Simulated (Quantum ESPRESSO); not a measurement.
# Electron bands of TiS₂

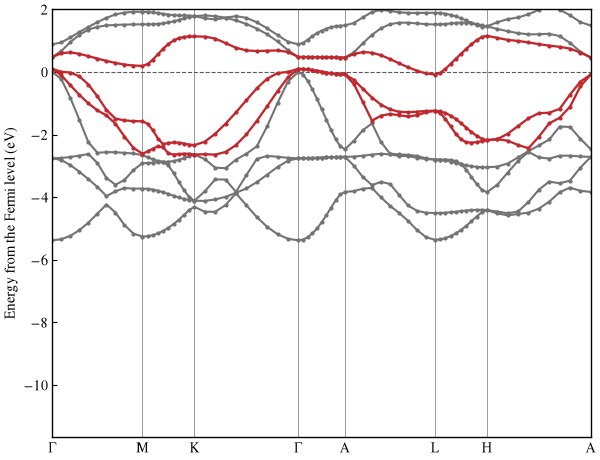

TiS₂ in the trigonal space group P3̄m1, with a = 3.412 Å and c = 5.695 Å. These bands were taken from a PBEsol calculation by Quantum ESPRESSO (a plane-wave cutoff of 544 eV and 12 × 12 × 6 k-points). Dots are the computed points. Zero is the Fermi level.

There is no gap: three bands pass through the Fermi level on the path. The bands overlap by only 0.18 eV, and PBEsol tends to make gaps too small, so the real material may have a small gap. The lowest of them runs from −2.64 eV between K and Γ (about 20 % of the way from K) to 0.10 eV at Γ. Another, higher up, runs from −2.34 eV at K to 0.10 eV at Γ.

Measured cost of this study's runs, whether or not they are used above (Quantum ESPRESSO's pw.x, PBEsol, TiS2, 3 atoms, cutoff 544.2 eV), all on 4 MPI ranks of Intel Xeon Platinum 8488C (Sapphire Rapids), shared host:

| run | k-mesh | wall time |
| --- | --- | --- |
| SCF | 12×12×6 | 11 s |
| bands at fixed density | – | 9.3 s |

Each time is that of one step. Some steps read the files of earlier runs, which need not all be listed here.

[This study's Quantum ESPRESSO runs used version 7.5.]
